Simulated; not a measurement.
# C₂H₅F₃OTi: a spread of methods and bases

How do the results and run time of C₂H₅F₃OTi respond when the settings are drawn wide?

The runs use an electronic-structure code, Gaussian basis; the settings change from run to run.

### 1 The relaxed structure

The structure was relaxed beforehand with PBE0-D4 in a triple-zeta def2 set.

SMILES `CC[O][Ti]([F])([F])[F]`, 12 atoms, charge 0, spin multiplicity 1.

Atoms are counted from 1 here; the program's logs count them from 0.

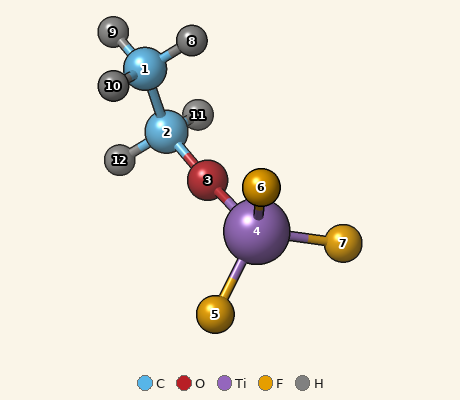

The structure; carbon blue, oxygen red, titanium purple, fluorine amber, hydrogen grey; atoms are numbered from 1 in the order of the file.

### 2 r2SCANh/6-31G*

This run has coordinates scaled by 0.92.

Contents of in.yaml:

```yaml
crystal:
  periodic: [false, false, false]
  atoms:
    - {symbol: C, position_ang: [-0.383824, -0.309789, 1.563104]}
    - {symbol: C, position_ang: [0.449675, -0.811697, 0.571882]}
    - {symbol: O, position_ang: [0.333259, -0.134613, -0.522314]}
    - {symbol: Ti, position_ang: [0.030310, 0.832113, -1.754647]}
    - {symbol: F, position_ang: [1.382795, 1.615724, -2.169413]}
    - {symbol: F, position_ang: [-1.101411, 1.902837, -1.323003]}
    - {symbol: F, position_ang: [-0.503752, -0.041798, -3.006191]}
    - {symbol: H, position_ang: [-1.345523, -0.354257, 1.277566]}
    - {symbol: H, position_ang: [-0.276935, -0.851242, 2.402993]}
    - {symbol: H, position_ang: [-0.156280, 0.645909, 1.771099]}
    - {symbol: H, position_ang: [0.227630, -1.771808, 0.363868]}
    - {symbol: H, position_ang: [1.415079, -0.772070, 0.856151]}
basis:
  gaussian: {orbitals: "6-31G*"}
hamiltonian: {xc: {name: r2SCANh}}
output: {forces: true}
```

Run with:

```console
dft run in.yaml --threads 2 --pin off --events-out ev --progress --plain --max-ram 22528MiB --backend cpu
```

Log:

```text
Functional definition: r2SCANh
  name "r2SCANh"
  cite "Bursch, Neugebauer, Ehlert & Grimme, J. Chem. Phys. 156, 134105 (2022) doi:10.1063/5.0086040"
  cite "Furness, Kaplan, Ning, Perdew & Sun, J. Phys. Chem. Lett. 11, 8208 (2020) doi:10.1021/acs.jpclett.0c02405"
  cite "Furness, Kaplan, Ning, Perdew & Sun, J. Phys. Chem. Lett. 11, 9248 (2020) doi:10.1021/acs.jpclett.0c03077"
  parent r2scan
  parameter a = 0.1
  parameter k0 = 0.174
  parameter k1 = 0.065
  parameter a1 = 4.9479
  exchange = (1 - a)*r2scan_x(k0 = k0, k1 = k1, a1 = a1) + a*exact_x
  correlation = r2scan_c
1318 factors; integrals over basis functions are off by at most 8.9e-4 eV
mean field evaluation 1: about -35451.7342 eV, gradient 8.4e1 eV
mean field evaluation 2: about -35356.2761 eV, gradient 2.8e2 eV
mean field evaluation 4: about -35463.3546 eV, gradient 1.4e1 eV
mean field evaluation 8: about -35463.8076 eV, gradient 1.0e0 eV
mean field evaluation 16: about -35463.8098 eV, gradient 3.6e-4 eV
mean field -35463.80982695 eV, -1303.2709729066 hartree, gradient 5.8e-5 eV, S^2 0.000000; 0 other end points of the search recorded, 0 dependent functions left out
the calculation of the forces begins
reference -35463.80985546 eV, -1303.2709739545 hartree; 37, 37 occupied and 99, 99 virtual orbitals, 1318 factors
Total energy: -35463.80985546 eV, -1303.2709739545 hartree
Atom 0 at    -0.383824    -0.309789     1.563104 Å, force    -0.604839     0.166770     1.119428 eV/Å
Atom 1 at     0.449675    -0.811697     0.571882 Å, force     0.795635    -1.293427     0.707599 eV/Å
Atom 2 at     0.333259    -0.134613    -0.522314 Å, force     0.994871    -1.570904     0.790446 eV/Å
Atom 3 at     0.030310     0.832113    -1.754647 Å, force    -0.248012     0.974380    -1.383148 eV/Å
Atom 4 at     1.382795     1.615724    -2.169413 Å, force     5.719606     3.315682    -1.756779 eV/Å
Atom 5 at    -1.101411     1.902837    -1.323003 Å, force    -4.789098     4.527648     1.833470 eV/Å
Atom 6 at    -0.503752    -0.041798    -3.006191 Å, force    -2.259194    -3.693858    -5.295271 eV/Å
Atom 7 at    -1.345523    -0.354257     1.277566 Å, force    -3.864188    -0.126408    -1.052371 eV/Å
Atom 8 at    -0.276935    -0.851242     2.402993 Å, force     0.273430    -2.012314     3.419734 eV/Å
Atom 9 at    -0.156280     0.645909     1.771099 Å, force     0.825260     3.817477     0.894016 eV/Å
Atom 10 at     0.227630    -1.771808     0.363868 Å, force    -0.730313    -3.996216    -0.595711 eV/Å
Atom 11 at     1.415079    -0.772070     0.856151 Å, force     3.886841    -0.108829     1.318584 eV/Å
Dipole moment:     0.053862    -0.305833     0.490375 e Å
```

Wall time 9 s (2 threads of AMD EPYC 7R13, shared host); peak memory 0.46 GiB.

Largest force 6.841 eV/Å, dipole 2.79 D.

### 3 B97/def2-SVPD

This run has the search for lower states set to off.

Contents of in.yaml:

```yaml
crystal:
  periodic: [false, false, false]
  atoms:
    - {symbol: C, position_ang: [-0.417200, -0.336728, 1.699027]}
    - {symbol: C, position_ang: [0.488777, -0.882280, 0.621611]}
    - {symbol: O, position_ang: [0.362238, -0.146319, -0.567733]}
    - {symbol: Ti, position_ang: [0.032946, 0.904471, -1.907225]}
    - {symbol: F, position_ang: [1.503038, 1.756222, -2.358057]}
    - {symbol: F, position_ang: [-1.197186, 2.068301, -1.438047]}
    - {symbol: F, position_ang: [-0.547556, -0.045433, -3.267599]}
    - {symbol: H, position_ang: [-1.462525, -0.385062, 1.388658]}
    - {symbol: H, position_ang: [-0.301016, -0.925264, 2.611949]}
    - {symbol: H, position_ang: [-0.169869, 0.702075, 1.925107]}
    - {symbol: H, position_ang: [0.247424, -1.925878, 0.395509]}
    - {symbol: H, position_ang: [1.538129, -0.839207, 0.930599]}
basis:
  gaussian: {orbitals: def2-SVPD}
hamiltonian: {xc: {name: B97}}
scf: {lower_state_search: off}
output: {forces: true}
```

The command is unchanged.

Log:

```text
Functional definition: B97
  name "B97"
  cite "Becke, J. Chem. Phys. 107, 8554 (1997) doi:10.1063/1.475007"
  parameter cx = 0.1943
  parameter cx0 = 0.8094
  parameter cx1 = 0.5073
  parameter cx2 = 0.7481
  parameter css0 = 0.1737
  parameter css1 = 2.3487
  parameter css2 = -2.4868
  parameter cos0 = 0.9454
  parameter cos1 = 0.7471
  parameter cos2 = -4.5961
  exchange = spin_sum(e_x_unif_s*poly(b97_u_x, cx0, cx1, cx2)) + cx*exact_x
  correlation = spin_sum(e_c_pw_same_spin*poly(b97_u_same, css0, css1, css2))
      + integral(e_c_pw_opposite_spin*poly(b97_u_opposite, cos0, cos1, cos2))
these checks for a lower state are left out or cut short: stability, starts, cluster_reference, orbital_swaps, neighbouring_geometries, increment
2041 factors; integrals over basis functions are off by at most 1.0e-3 eV
mean field evaluation 1: about -35442.1581 eV, gradient 9.2e1 eV
mean field evaluation 2: about -35107.5592 eV, gradient 4.5e2 eV
mean field evaluation 4: about -35455.9120 eV, gradient 3.3e1 eV
mean field evaluation 8: about -35457.9897 eV, gradient 5.8e-1 eV
mean field evaluation 16: about -35458.0848 eV, gradient 7.3e-4 eV
mean field -35458.08478062 eV, -1303.0605813346 hartree, gradient 7.9e-6 eV, S^2 0.000000; 0 other end points of the search recorded, 0 dependent functions left out
the calculation of the forces begins
reference -35458.08481842 eV, -1303.0605827238 hartree; 37, 37 occupied and 169, 169 virtual orbitals, 2041 factors
Total energy: -35458.08481842 eV, -1303.0605827238 hartree
Atom 0 at    -0.417200    -0.336728     1.699027 Å, force    -0.063582     0.021676     0.109323 eV/Å
Atom 1 at     0.488777    -0.882280     0.621611 Å, force     0.017911     0.031504    -0.106870 eV/Å
Atom 2 at     0.362238    -0.146319    -0.567733 Å, force     0.051301    -0.063853     0.005207 eV/Å
Atom 3 at     0.032946     0.904471    -1.907225 Å, force     0.028916    -0.047842     0.026785 eV/Å
Atom 4 at     1.503038     1.756222    -2.358057 Å, force     0.344804     0.195051    -0.100963 eV/Å
Atom 5 at    -1.197186     2.068301    -1.438047 Å, force    -0.288560     0.269843     0.116678 eV/Å
Atom 6 at    -0.547556    -0.045433    -3.267599 Å, force    -0.134078    -0.225504    -0.313225 eV/Å
Atom 7 at    -1.462525    -0.385062     1.388658 Å, force    -0.290118    -0.018606    -0.076246 eV/Å
Atom 8 at    -0.301016    -0.925264     2.611949 Å, force     0.029717    -0.159388     0.251724 eV/Å
Atom 9 at    -0.169869     0.702075     1.925107 Å, force     0.068788     0.283225     0.072691 eV/Å
Atom 10 at     0.247424    -1.925878     0.395509 Å, force    -0.050710    -0.284574    -0.062323 eV/Å
Atom 11 at     1.538129    -0.839207     0.930599 Å, force     0.285611    -0.001531     0.077221 eV/Å
Dipole moment:     0.075301    -0.420354     0.671201 e Å
Checks for a lower state left out: stability, starts, cluster_reference, orbital_swaps, neighbouring_geometries, increment
```

Run time: 13 s. Hardware: 2 threads of AMD EPYC 7R13, shared host; peak memory 0.72 GiB.

Largest force 0.412 eV/Å, dipole 3.82 D.

### 4 r2SCAN50/def2-SVPD

This run has multiplicity 3, atoms shaken by 0.15 Å, D4 dispersion, the search for lower states set to off.

Contents of in.yaml:

```yaml
crystal:
  periodic: [false, false, false]
  atoms:
    - {symbol: C, position_ang: [-0.071046, -0.247629, 1.872275]}
    - {symbol: C, position_ang: [0.396359, -0.903185, 0.447498]}
    - {symbol: O, position_ang: [0.311514, -0.171041, -0.434476]}
    - {symbol: Ti, position_ang: [-0.067290, 0.873116, -1.791983]}
    - {symbol: F, position_ang: [1.292094, 1.561594, -2.367349]}
    - {symbol: F, position_ang: [-1.383544, 2.050357, -1.313910]}
    - {symbol: F, position_ang: [-0.499300, -0.021538, -3.317416]}
    - {symbol: H, position_ang: [-1.268591, -0.261288, 1.296982]}
    - {symbol: H, position_ang: [-0.395944, -0.967083, 2.614727]}
    - {symbol: H, position_ang: [-0.299143, 0.716380, 1.867737]}
    - {symbol: H, position_ang: [0.278257, -2.108018, 0.461370]}
    - {symbol: H, position_ang: [1.646057, -0.946040, 1.056779]}
basis:
  gaussian: {orbitals: def2-SVPD}
magnetization: {spin_polarized: true, initial_magnetization: 2}
hamiltonian: {xc: {name: r2SCAN50}, dispersion: d4}
scf: {lower_state_search: off}
output: {forces: true}
```

The command is unchanged.

Log:

```text
Functional definition: r2SCAN50
  name "r2SCAN50"
  cite "Bursch, Neugebauer, Ehlert & Grimme, J. Chem. Phys. 156, 134105 (2022) doi:10.1063/5.0086040"
  cite "Furness, Kaplan, Ning, Perdew & Sun, J. Phys. Chem. Lett. 11, 8208 (2020) doi:10.1021/acs.jpclett.0c02405"
  cite "Furness, Kaplan, Ning, Perdew & Sun, J. Phys. Chem. Lett. 11, 9248 (2020) doi:10.1021/acs.jpclett.0c03077"
  parent r2scan
  parameter a = 0.5
  parameter k0 = 0.174
  parameter k1 = 0.065
  parameter a1 = 4.9479
  exchange = (1 - a)*r2scan_x(k0 = k0, k1 = k1, a1 = a1) + a*exact_x
  correlation = r2scan_c
these checks for a lower state are left out or cut short: stability, starts, cluster_reference, orbital_swaps, neighbouring_geometries, increment
2043 factors; integrals over basis functions are off by at most 9.2e-4 eV
mean field evaluation 1: about -35435.0798 eV, gradient 5.1e1 eV
mean field evaluation 2: about -35429.3578 eV, gradient 7.0e1 eV
mean field evaluation 4: about -35444.4163 eV, gradient 3.2e0 eV
mean field evaluation 8: about -35444.6192 eV, gradient 4.4e-1 eV
mean field evaluation 16: about -35444.6659 eV, gradient 2.0e-1 eV
mean field -35444.69803677 eV, -1302.5686275719 hartree, gradient 3.2e-6 eV, S^2 2.015143; 0 other end points of the search recorded, 0 dependent functions left out
the calculation of the forces begins
reference -35444.69805034 eV, -1302.5686280707 hartree; 38, 36 occupied and 168, 170 virtual orbitals, 2043 factors
Total energy: -35444.78164520 eV, -1302.5717001252 hartree
Atom 0 at    -0.071046    -0.247629     1.872275 Å, force    -4.503230    -6.437281    -4.553035 eV/Å
Atom 1 at     0.396359    -0.903185     0.447498 Å, force     0.568302    -5.579934    10.030121 eV/Å
Atom 2 at     0.311514    -0.171041    -0.434476 Å, force     1.243713     0.246821    -2.038648 eV/Å
Atom 3 at    -0.067290     0.873116    -1.791983 Å, force    -7.032897     2.009955    -3.920472 eV/Å
Atom 4 at     1.292094     1.561594    -2.367349 Å, force     6.139152     2.844554    -2.099978 eV/Å
Atom 5 at    -1.383544     2.050357    -1.313910 Å, force    -0.172639    -0.126421     0.663305 eV/Å
Atom 6 at    -0.499300    -0.021538    -3.317416 Å, force    -0.205795    -0.636180    -0.123724 eV/Å
Atom 7 at    -1.268591    -0.261288     1.296982 Å, force     2.580093    -0.560458     1.436365 eV/Å
Atom 8 at    -0.395944    -0.967083     2.614727 Å, force     1.045550     0.323197     0.764808 eV/Å
Atom 9 at    -0.299143     0.716380     1.867737 Å, force     0.731115     5.141781     0.898798 eV/Å
Atom 10 at     0.278257    -2.108018     0.461370 Å, force     0.236656     2.591590    -0.677578 eV/Å
Atom 11 at     1.646057    -0.946040     1.056779 Å, force    -0.630020     0.182376    -0.379962 eV/Å
Dipole moment:     0.385060    -1.136454     2.082485 e Å
Checks for a lower state left out: stability, starts, cluster_reference, orbital_swaps, neighbouring_geometries, increment
```

Wall time 31 s (2 threads of AMD EPYC 7R13, shared host); peak memory 0.99 GiB.

Largest force 11.492 eV/Å, dipole 11.54 D, ⟨S²⟩ 2.015.

### 5 B3LYP5/def2-SVP

Contents of in.yaml:

```yaml
crystal:
  periodic: [false, false, false]
  atoms:
    - {symbol: C, position_ang: [-0.417200, -0.336728, 1.699027]}
    - {symbol: C, position_ang: [0.488777, -0.882280, 0.621611]}
    - {symbol: O, position_ang: [0.362238, -0.146319, -0.567733]}
    - {symbol: Ti, position_ang: [0.032946, 0.904471, -1.907225]}
    - {symbol: F, position_ang: [1.503038, 1.756222, -2.358057]}
    - {symbol: F, position_ang: [-1.197186, 2.068301, -1.438047]}
    - {symbol: F, position_ang: [-0.547556, -0.045433, -3.267599]}
    - {symbol: H, position_ang: [-1.462525, -0.385062, 1.388658]}
    - {symbol: H, position_ang: [-0.301016, -0.925264, 2.611949]}
    - {symbol: H, position_ang: [-0.169869, 0.702075, 1.925107]}
    - {symbol: H, position_ang: [0.247424, -1.925878, 0.395509]}
    - {symbol: H, position_ang: [1.538129, -0.839207, 0.930599]}
basis:
  gaussian: {orbitals: def2-SVP}
hamiltonian: {xc: {name: B3LYP5}}
```

Same command.

Log:

```text
Functional definition: B3LYP5
  name "B3LYP5"
  cite "Stephens, Devlin, Chabalowski & Frisch, J. Phys. Chem. 98, 11623 (1994) doi:10.1021/j100096a001"
  cite "Becke, Phys. Rev. A 38, 3098 (1988) doi:10.1103/PhysRevA.38.3098"
  cite "Lee, Yang & Parr, Phys. Rev. B 37, 785 (1988) doi:10.1103/PhysRevB.37.785"
  cite "Vosko, Wilk & Nusair, Can. J. Phys. 58, 1200 (1980) doi:10.1139/p80-159"
  parameter a0 = 0.2
  parameter ax = 0.72
  parameter ac = 0.81
  exchange = (1 - a0 - ax)*slater_x + ax*b88_x + a0*exact_x
  correlation = (1 - ac)*vwn5_c + ac*lyp_c
1409 factors; integrals over basis functions are off by at most 1.3e-3 eV
mean field evaluation 1: about -35441.0777 eV, gradient 8.9e1 eV
mean field evaluation 2: about -35122.5863 eV, gradient 4.3e2 eV
mean field evaluation 4: about -35454.3004 eV, gradient 3.2e1 eV
mean field evaluation 8: about -35456.2043 eV, gradient 9.5e-1 eV
mean field evaluation 16: about -35456.4100 eV, gradient 2.1e-4 eV
mean field -35456.41000243 eV, -1302.9990343714 hartree, gradient 5.8e-5 eV, S^2 0.000000; 0 other end points of the search recorded, 0 dependent functions left out
reference -35456.41035734 eV, -1302.9990474141 hartree; 37, 37 occupied and 103, 103 virtual orbitals, 1409 factors
Total energy: -35456.41035734 eV, -1302.9990474141 hartree
```

Run time: 4.7 s. Hardware: 2 threads of AMD EPYC 7R13, shared host; peak memory 0.43 GiB.

### 6 RPBE/ANO-RCC-VTZP

Edit in.yaml of step 5 so:

```diff
@@ -16,3 +16,4 @@
 basis:
-  gaussian: {orbitals: def2-SVP}
-hamiltonian: {xc: {name: B3LYP5}}
+  gaussian: {orbitals: ANO-RCC-VTZP}
+hamiltonian: {xc: {name: RPBE}}
+output: {forces: true}
```

Run with:

```console
dft run in.yaml --threads 2 --pin off --events-out ev --progress --plain --max-ram 22528MiB --backend cuda --devices 0, --max-vram 18GiB
```

Log:

```text
Functional definition: RPBE
  name "RPBE"
  cite "Hammer, Hansen & Nørskov, Phys. Rev. B 59, 7413 (1999) doi:10.1103/PhysRevB.59.7413"
  cite "Perdew, Burke & Ernzerhof, Phys. Rev. Lett. 77, 3865 (1996) doi:10.1103/PhysRevLett.77.3865"
  parameter kappa = 0.804
  parameter beta = 0.06672455060314922
  exchange = rpbe_x(kappa = kappa, mu = beta*pi^2/3)
  correlation = pbe_c(beta = beta)
2087 factors; their error is unknown
mean field evaluation 1: about -35592.3302 eV, gradient 9.7e1 eV
mean field evaluation 2: about -35239.1804 eV, gradient 4.9e2 eV
mean field evaluation 4: about -35606.1366 eV, gradient 4.2e1 eV
mean field evaluation 8: about -35608.9943 eV, gradient 2.4e-1 eV
mean field evaluation 16: about -35608.9620 eV, gradient 2.9e-3 eV
mean field -35608.96204197 eV, -1308.6052184209 hartree, gradient 4.2e-5 eV, S^2 0.000000; 0 other end points of the search recorded, 0 dependent functions left out
the calculation of the forces begins
reference -35608.96213596 eV, -1308.6052218750 hartree; 37, 37 occupied and 272, 272 virtual orbitals, 2087 factors
Total energy: -35608.96213596 eV, -1308.6052218750 hartree
Relativity: scalar
Atom 0 at    -0.417200    -0.336728     1.699027 Å, force    -0.155520     0.071492     0.229596 eV/Å
Atom 1 at     0.488777    -0.882280     0.621611 Å, force     0.152258    -0.266258     0.173893 eV/Å
Atom 2 at     0.362238    -0.146319    -0.567733 Å, force     0.162925    -0.267794     0.150624 eV/Å
Atom 3 at     0.032946     0.904471    -1.907225 Å, force    -0.025915     0.111488    -0.164830 eV/Å
Atom 4 at     1.503038     1.756222    -2.358057 Å, force     0.768440     0.438747    -0.231421 eV/Å
Atom 5 at    -1.197186     2.068301    -1.438047 Å, force    -0.642776     0.608751     0.243982 eV/Å
Atom 6 at    -0.547556    -0.045433    -3.267599 Å, force    -0.299648    -0.499518    -0.704705 eV/Å
Atom 7 at    -1.462525    -0.385062     1.388658 Å, force    -0.240556    -0.008665    -0.041635 eV/Å
Atom 8 at    -0.301016    -0.925264     2.611949 Å, force     0.014016    -0.125019     0.219493 eV/Å
Atom 9 at    -0.169869     0.702075     1.925107 Å, force     0.041534     0.228618     0.075372 eV/Å
Atom 10 at     0.247424    -1.925878     0.395509 Å, force    -0.042180    -0.276313    -0.039396 eV/Å
Atom 11 at     1.538129    -0.839207     0.930599 Å, force     0.267422    -0.015529     0.089026 eV/Å
Dipole moment:     0.068529    -0.399631     0.645431 e Å
```

Run time: 6.5 s. Hardware: 1 × H100 (card shared with other runs) with 2 threads of AMD EPYC 7R13, shared host; peak host memory 1.2 GiB.

Largest force 0.918 eV/Å, dipole 3.66 D.

### 7 B3LYP/6-31G

Options: charge -1, multiplicity 2, coordinates scaled by 1.05, D4 dispersion.

Contents of in.yaml:

```yaml
crystal:
  periodic: [false, false, false]
  atoms:
    - {symbol: C, position_ang: [-0.438060, -0.353564, 1.783978]}
    - {symbol: C, position_ang: [0.513216, -0.926394, 0.652692]}
    - {symbol: O, position_ang: [0.380350, -0.153635, -0.596119]}
    - {symbol: Ti, position_ang: [0.034593, 0.949695, -2.002586]}
    - {symbol: F, position_ang: [1.578190, 1.844033, -2.475960]}
    - {symbol: F, position_ang: [-1.257045, 2.171716, -1.509949]}
    - {symbol: F, position_ang: [-0.574934, -0.047705, -3.430979]}
    - {symbol: H, position_ang: [-1.535651, -0.404315, 1.458091]}
    - {symbol: H, position_ang: [-0.316067, -0.971527, 2.742547]}
    - {symbol: H, position_ang: [-0.178363, 0.737179, 2.021363]}
    - {symbol: H, position_ang: [0.259795, -2.022172, 0.415285]}
    - {symbol: H, position_ang: [1.615036, -0.881167, 0.977129]}
basis:
  gaussian: {orbitals: 6-31G}
total_charge: -1
magnetization: {spin_polarized: true, initial_magnetization: 1}
hamiltonian: {xc: {name: B3LYP}, dispersion: d4}
output: {forces: true}
```

Run with:

```console
dft run in.yaml --threads 2 --pin off --events-out ev --progress --plain --max-ram 22528MiB --backend cpu
```

Log:

```text
Functional definition: B3LYP
  name "B3LYP"
  cite "Stephens, Devlin, Chabalowski & Frisch, J. Phys. Chem. 98, 11623 (1994) doi:10.1021/j100096a001"
  cite "Becke, Phys. Rev. A 38, 3098 (1988) doi:10.1103/PhysRevA.38.3098"
  cite "Lee, Yang & Parr, Phys. Rev. B 37, 785 (1988) doi:10.1103/PhysRevB.37.785"
  cite "Vosko, Wilk & Nusair, Can. J. Phys. 58, 1200 (1980) doi:10.1139/p80-159"
  parameter a0 = 0.2
  parameter ax = 0.72
  parameter ac = 0.81
  exchange = (1 - a0 - ax)*slater_x + ax*b88_x + a0*exact_x
  correlation = (1 - ac)*vwn_rpa_c + ac*lyp_c
1118 factors; integrals over basis functions are off by at most 3.3e-4 eV
mean field evaluation 1: about -35461.0034 eV, gradient 4.5e1 eV
mean field evaluation 2: about -35045.5913 eV, gradient 3.4e2 eV
mean field evaluation 4: about -35466.4970 eV, gradient 3.9e1 eV
mean field evaluation 8: about -35472.7129 eV, gradient 5.0e-1 eV
mean field evaluation 16: about -35472.8912 eV, gradient 2.9e-2 eV
mean field evaluation 32: about -35472.9000 eV, gradient 6.6e-3 eV
mean field evaluation 64: about -35472.8982 eV, gradient 2.3e-2 eV
mean field -35472.89998932 eV, -1303.6050302124 hartree, gradient 7.9e-7 eV, S^2 0.751304; 6 other end points of the search recorded, 0 dependent functions left out
the calculation of the forces begins
reference -35472.90031944 eV, -1303.6050423441 hartree; 38, 37 occupied and 55, 56 virtual orbitals, 1118 factors
Total energy: -35473.29483849 eV, -1303.6195406516 hartree
Atom 0 at    -0.438060    -0.353564     1.783978 Å, force     0.010903    -0.111075     0.202137 eV/Å
Atom 1 at     0.513216    -0.926394     0.652692 Å, force    -0.001590     0.772031    -1.275103 eV/Å
Atom 2 at     0.380350    -0.153635    -0.596119 Å, force     0.707243    -2.124744     2.991862 eV/Å
Atom 3 at     0.034593     0.949695    -2.002586 Å, force    -0.189592     0.107726    -0.354624 eV/Å
Atom 4 at     1.578190     1.844033    -2.475960 Å, force     0.833888     0.423867    -0.086009 eV/Å
Atom 5 at    -1.257045     2.171716    -1.509949 Å, force    -0.750473     0.609276    -0.034010 eV/Å
Atom 6 at    -0.574934    -0.047705    -3.430979 Å, force    -0.469619    -0.215408    -0.621213 eV/Å
Atom 7 at    -1.535651    -0.404315     1.458091 Å, force     1.487849     0.098505     0.324190 eV/Å
Atom 8 at    -0.316067    -0.971527     2.742547 Å, force    -0.193672     0.740818    -1.049723 eV/Å
Atom 9 at    -0.178363     0.737179     2.021363 Å, force    -0.325223    -1.427965    -0.428170 eV/Å
Atom 10 at     0.259795    -2.022172     0.415285 Å, force     0.246556     1.235312     0.499540 eV/Å
Atom 11 at     1.615036    -0.881167     0.977129 Å, force    -1.356271    -0.108343    -0.168877 eV/Å
Dipole moment:     0.030105    -0.517451     0.942818 e Å
```

Run time: 36 s. Hardware: 2 threads of AMD EPYC 7R13, shared host; peak memory 0.46 GiB.

Largest force 3.737 eV/Å, ⟨S²⟩ 0.751.

(Part 1 of 2 ends here.)
